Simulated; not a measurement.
# Phonons of SrCl₂

SrCl₂ (space group Fm3̄m, No. 225), a = 7.181 Å. The phonons were computed with RPBE from displaced atoms in supercells that cover a 4 × 4 × 4 mesh of wavevectors (a plane-wave cutoff of 420 eV and 4 × 4 × 4 k-points for the unit cell), at the computed lattice constants. The density of states beside it is slightly smoothed.

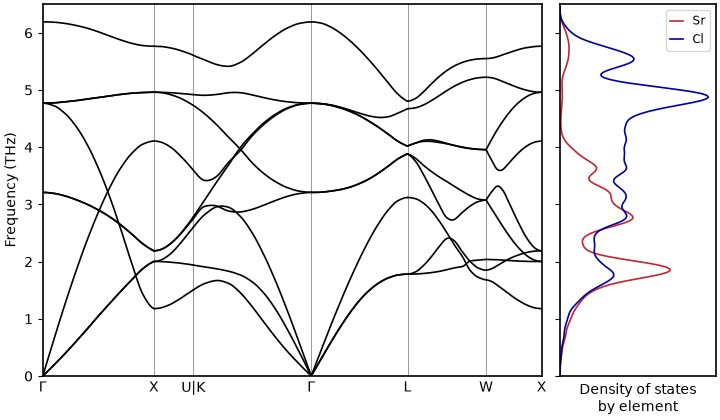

**Which of the acoustic branches coincide along a line from Γ?** Along Γ–L, for example, the two lowest branches coincide: they are the transverse acoustic pair, which reaches 1.78 THz at L.

**What is the highest frequency on the path, in THz and in meV?** 6.19 THz, which is 25.6 meV.

**How many atoms does the primitive cell hold, judging by the number of branches?** Three: there are 9 branches, three for each atom.

**What do the slopes of the acoustic branches at Γ tell?** The slopes of the acoustic branches next to Γ give speeds of sound towards X of 1.4 km/s for the two transverse waves and 4.6 km/s for the longitudinal one.

The LO–TO splitting is included. It puts the highest mode at Γ, approached from X, at 6.19 THz; without it all modes there would lie at 4.77 THz or below.

Run time: 5.4 min on 4 threads of Arm Neoverse V1, shared host (finite-displacement phonons and thermal conductivity, RPBE, SrCl2, 3 atoms in the unit cell, k-mesh 4×4×4, cutoff 420 eV, q-mesh 4×4×4, third-order supercell 2×2×2, dense mesh 15×15×15).
